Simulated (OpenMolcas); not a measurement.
# Multiconfigurational calculation, with input and output: Mn²⁺

System: Mn²⁺, among 8 point charges of −1 e at 1.97 Å, cube (Oh), whose field is part of the energies.
Method: state-averaged SS-CASPT2, IPEA shift 0.25, imaginary shift 0.1 hartree, closed shells 3s 3p correlated, active space 5 electrons in the shell 3d, basis ANO-RCC-VDZP, DKH2 scalar Hamiltonian, spin-orbit coupling by RASSI with atomic mean-field integrals (OpenMolcas).

**Input file**
```
&GATEWAY
Coord
1

Mn 0.0 0.0 0.0
Basis=ANO-RCC-VDZP
Group=XYZ
NoMove
AngMom=0.0 0.0 0.0
AMFI
XField
4 Angstrom 0
1.137380 1.137380 1.137380 -1.000000
1.137380 1.137380 -1.137380 -1.000000
1.137380 -1.137380 1.137380 -1.000000
1.137380 -1.137380 -1.137380 -1.000000
&SEWARD
&RASSCF
FileOrb=start.orb
Symmetry=1
Spin=6
nActEl=5 0 0
Inactive=3 6
Ras2=5 0
CIRoot=1 1 1
SDav=1
CIMx=300
Iter=120 100
PrWF=0.3
OrbListing=Nothing
MaxOrb=0
>>> COPY $Project.JobIph JOB001
&RASSCF
FileOrb=start.orb
Symmetry=1
Spin=4
nActEl=5 0 0
Inactive=3 6
Ras2=5 0
CIRoot=24 24 1
SDav=24
CIMx=300
Iter=120 100
PrWF=0.3
OrbListing=Nothing
MaxOrb=0
>>> COPY $Project.JobIph JOB002
&RASSCF
FileOrb=start.orb
Symmetry=1
Spin=2
nActEl=5 0 0
Inactive=3 6
Ras2=5 0
CIRoot=75 75 1
SDav=75
CIMx=300
Iter=120 100
PrWF=0.3
OrbListing=Nothing
MaxOrb=0
>>> COPY $Project.JobIph JOB003
&RASSI
NrOfJobIphs=3 1 24 75
1
1 2 3 4 5 6 7 8 9 10 11 12 13 14 15 16 17 18 19 20 21 22 23 24
1 2 3 4 5 6 7 8 9 10 11 12 13 14 15 16 17 18 19 20 21 22 23 24 25 26 27
28 29 30 31 32 33 34 35 36 37 38 39 40 41 42 43 44 45 46 47 48 49 50 51
52 53 54 55 56 57 58 59 60 61 62 63 64 65 66 67 68 69 70 71 72 73 74 75
IphNames
JOB001
JOB002
JOB003
EJob
SpinOrbit
DIPRint=1.0
SOCoupling=1000.0
Subsets=2
Property=9
'ANGMOM' 1 'ANGMOM' 2 'ANGMOM' 3 'MLTPL  1' 1 'MLTPL  1' 2 'MLTPL  1' 3
'AMFI' 1 'AMFI' 2 'AMFI' 3
SOProperty=3
'ANGMOM' 1 'ANGMOM' 2 'ANGMOM' 3
>>> COPY JOB001 $Project.JobIph
&CASPT2
Multistate=1 1
Frozen=2 3
IPEA=0.25
Imaginary=0.1
MaxIter=60
WThr=0.0 0.3 0.05
PrWF=0.5
NoMix
>>> COPY JOB002 $Project.JobIph
&CASPT2
Multistate=24 1 2 3 4 5 6 7 8 9 10 11 12 13 14 15 16 17 18 19 20 21 22
23 24
NoMult
Frozen=2 3
IPEA=0.25
Imaginary=0.1
MaxIter=60
WThr=0.0 0.3 0.05
PrWF=0.5
NoMix
>>> COPY JOB003 $Project.JobIph
&CASPT2
Multistate=75 1 2 3 4 5 6 7 8 9 10 11 12 13 14 15 16 17 18 19 20 21 22
23 24 25 26 27 28 29 30 31 32 33 34 35 36 37 38 39 40 41 42 43 44 45 46
47 48 49 50 51 52 53 54 55 56 57 58 59 60 61 62 63 64 65 66 67 68 69 70
71 72 73 74 75
NoMult
Frozen=2 3
IPEA=0.25
Imaginary=0.1
MaxIter=60
WThr=0.0 0.3 0.05
PrWF=0.5
NoMix
```

The file start.orb holds starting orbitals from an earlier step. A driver script formed the levels outside the program, from RASSI's spin-orbit matrix and the CASPT2 energies (for multi-state variants, the effective Hamiltonian), averaged over the components of each term or state. The log and the time are those of the CASPT2 step.

Hardware: 1 thread of Arm Neoverse V2, 24 GiB of memory available, shared host.

Run as:
```bash
OMP_NUM_THREADS=1 MOLCAS_MEM=1689 MOLCAS_PROJECT=a pymolcas a.inp > a.log  # once for each step of the input, in one work folder
```

**Output (extracts)**
```
--- CASPT2 ---
Orbital specifications:
      -----------------------

      Symmetry species                           1   2
                                                ag  au
      Frozen orbitals                            2   3
      Inactive orbitals                          1   3
      Active orbitals                            5   0
      Secondary orbitals                         7  13
      Deleted orbitals                           0   0
      Number of basis functions                 15  19
Type of calculation                        SS-CASPT2
      Fock operator                              state-specific
      IPEA shift                                 0.25
      Real shift                                 0.00
      Imaginary shift                            0.10
      The input orbitals will be transformed to quasi-canonical
Reference energy:       -1160.9038213025
      E2 (Non-variational):      -0.3080823341
      Shift correction:          -0.0001346180
      E2 (Variational):          -0.3082169522
      Total energy:           -1161.2120382547
      Residual norm:              0.0000001983
      Reference weight:           0.94685
      Contributions to the CASPT2 correlation energy
      Active & Virtual Only:         -0.0680768279
      One Inactive Excited:          -0.1516097996
      Two Inactive Excited:          -0.0883957066
::    CASPT2 Root  1     Total energy:  -1161.21203825
--- CASPT2 ---
Orbital specifications:
      -----------------------

      Symmetry species                           1   2
                                                ag  au
      Frozen orbitals                            2   3
      Inactive orbitals                          1   3
      Active orbitals                            5   0
      Secondary orbitals                         7  13
      Deleted orbitals                           0   0
      Number of basis functions                 15  19
Type of calculation                        SS-CASPT2
      Fock operator                              state-specific
      IPEA shift                                 0.25
      Real shift                                 0.00
      Imaginary shift                            0.10
      The input orbitals will be transformed to quasi-canonical
Reference energy:       -1160.7657395884
      E2 (Non-variational):      -0.3216533432
      Shift correction:          -0.0001538081
      E2 (Variational):          -0.3218071513
      Total energy:           -1161.0875467397
      Residual norm:              0.0000002285
      Reference weight:           0.94360
      Contributions to the CASPT2 correlation energy
      Active & Virtual Only:         -0.0748525692
      One Inactive Excited:          -0.1564596542
      Two Inactive Excited:          -0.0903411198
Reference energy:       -1160.7657395884
      E2 (Non-variational):      -0.3215250197
      Shift correction:          -0.0001534077
      E2 (Variational):          -0.3216784274
      Total energy:           -1161.0874180158
      Residual norm:              0.0000002378
      Reference weight:           0.94367
      Contributions to the CASPT2 correlation energy
      Active & Virtual Only:         -0.0747799022
      One Inactive Excited:          -0.1564193163
      Two Inactive Excited:          -0.0903258013
::    CASPT2 Root  1     Total energy:  -1161.08754674
::    CASPT2 Root  2     Total energy:  -1161.08741802
::    CASPT2 Root  3     Total energy:  -1161.08713565
::    CASPT2 Root  4     Total energy:  -1161.08138631
::    CASPT2 Root  5     Total energy:  -1161.08231157
::    CASPT2 Root  6     Total energy:  -1161.08225497
::    CASPT2 Root  7     Total energy:  -1161.08235795
::    CASPT2 Root  8     Total energy:  -1161.08179387
::    CASPT2 Root  9     Total energy:  -1161.08180237
::    CASPT2 Root 10     Total energy:  -1161.05594938
::    CASPT2 Root 11     Total energy:  -1161.05688946
::    CASPT2 Root 12     Total energy:  -1161.05680725
::    CASPT2 Root 13     Total energy:  -1161.05685031
::    CASPT2 Root 14     Total energy:  -1161.05701978
::    CASPT2 Root 15     Total energy:  -1161.05701826
::    CASPT2 Root 16     Total energy:  -1161.05616670
::    CASPT2 Root 17     Total energy:  -1161.05619225
::    CASPT2 Root 18     Total energy:  -1161.00376884
::    CASPT2 Root 19     Total energy:  -1160.99418117
::    CASPT2 Root 20     Total energy:  -1160.99416715
::    CASPT2 Root 21     Total energy:  -1160.99414906
::    CASPT2 Root 22     Total energy:  -1160.99668780
::    CASPT2 Root 23     Total energy:  -1160.99639296
::    CASPT2 Root 24     Total energy:  -1160.99671008
--- CASPT2 ---
Orbital specifications:
      -----------------------

      Symmetry species                           1   2
                                                ag  au
      Frozen orbitals                            2   3
      Inactive orbitals                          1   3
      Active orbitals                            5   0
      Secondary orbitals                         7  13
      Deleted orbitals                           0   0
      Number of basis functions                 15  19
Type of calculation                        SS-CASPT2
      Fock operator                              state-specific
      IPEA shift                                 0.25
      Real shift                                 0.00
      Imaginary shift                            0.10
      The input orbitals will be transformed to quasi-canonical
Reference energy:       -1160.7062897102
      E2 (Non-variational):      -0.3236012263
      Shift correction:          -0.0001613827
      E2 (Variational):          -0.3237626090
      Total energy:           -1161.0300523192
      Residual norm:              0.0000006889
      Reference weight:           0.94273
      Contributions to the CASPT2 correlation energy
      Active & Virtual Only:         -0.0742912000
      One Inactive Excited:          -0.1641380993
      Two Inactive Excited:          -0.0851719269
Reference energy:       -1160.7062897102
      E2 (Non-variational):      -0.3233376969
      Shift correction:          -0.0001605333
      E2 (Variational):          -0.3234982303
      Total energy:           -1161.0297879405
      Residual norm:              0.0000006699
      Reference weight:           0.94286
      Contributions to the CASPT2 correlation energy
      Active & Virtual Only:         -0.0741738364
      One Inactive Excited:          -0.1640370545
      Two Inactive Excited:          -0.0851268060
::    CASPT2 Root  1     Total energy:  -1161.03005232
::    CASPT2 Root  2     Total energy:  -1161.02978794
::    CASPT2 Root  3     Total energy:  -1161.02993903
::    CASPT2 Root  4     Total energy:  -1161.02631927
::    CASPT2 Root  5     Total energy:  -1161.02690205
::    CASPT2 Root  6     Total energy:  -1161.02680765
::    CASPT2 Root  7     Total energy:  -1161.02675879
::    CASPT2 Root  8     Total energy:  -1161.02368258
::    CASPT2 Root  9     Total energy:  -1161.02442460
::    CASPT2 Root 10     Total energy:  -1161.02372048
::    CASPT2 Root 11     Total energy:  -1161.02170083
::    CASPT2 Root 12     Total energy:  -1161.02173947
::    CASPT2 Root 13     Total energy:  -1161.02182477
::    CASPT2 Root 14     Total energy:  -1161.01920401
::    CASPT2 Root 15     Total energy:  -1161.01895862
::    CASPT2 Root 16     Total energy:  -1161.01895042
::    CASPT2 Root 17     Total energy:  -1161.01261655
::    CASPT2 Root 18     Total energy:  -1161.01271319
::    CASPT2 Root 19     Total energy:  -1161.00572805
::    CASPT2 Root 20     Total energy:  -1161.00573504
::    CASPT2 Root 21     Total energy:  -1161.00562686
::    CASPT2 Root 22     Total energy:  -1160.99857434
::    CASPT2 Root 23     Total energy:  -1160.99776915
::    CASPT2 Root 24     Total energy:  -1160.99774927
::    CASPT2 Root 25     Total energy:  -1160.99746135
::    CASPT2 Root 26     Total energy:  -1160.98668677
::    CASPT2 Root 27     Total energy:  -1160.98668333
::    CASPT2 Root 28     Total energy:  -1160.98655694
::    CASPT2 Root 29     Total energy:  -1160.98391812
::    CASPT2 Root 30     Total energy:  -1160.98373665
```

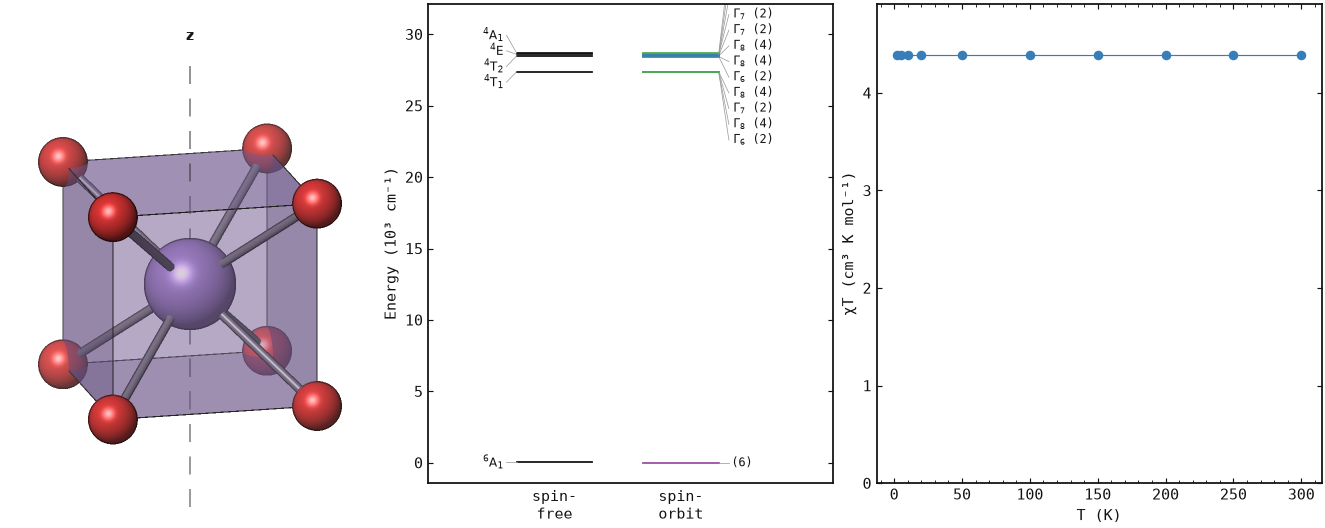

**Figure 1.** Mn²⁺ (3d⁵) among 8 point charges of −1 e at 1.97 Å, arranged as: cube (Oh), with its levels and susceptibility. Labels give the representation in O, Td, D4 or D3 as the site allows (double group for half-integer spin) where it could be assigned and, in brackets, the degeneracy; spin-free states, where drawn, share the zero of the spin-orbit levels. Powder susceptibility by Van Vleck's formula. The ground level is 6-fold degenerate, 100 % from states of spin multiplicity 6. The next level lies at 27,300 cm⁻¹ (Γ₆). The lowest spin-free state is ⁶A₁, from the free-ion S term. χT is 4.39 cm³ K mol⁻¹ at 2 K and 4.39 at 300 K, an effective moment of 5.92 μB.

**Key numbers**

| quantity | value |
| --- | --- |
| outcome | converged; degenerate states are split by up to 206 cm⁻¹ |
| energy of the lowest spin-free term | −1161.21204 hartree |
| energy of the lowest spin-orbit level | −1161.21211 hartree |
| CASPT2 correlation energy | −0.3082 hartree |
| largest spread among components of a term | 206.3 cm⁻¹ |
| lowest reference weight | 0.932 |
| wall time | 5.4 s |

**Notes**

The components of ⁴T1, which symmetry makes degenerate, are split by 206 cm⁻¹ in CASPT2, and those of 11 more by over 50 cm⁻¹. This is an artefact; the levels of such states rest on averages and are uncertain by about as much. Caveats: point charges lack covalency, field too small at true ligand charges; small active space favours high spin, ground spin may be wrong.
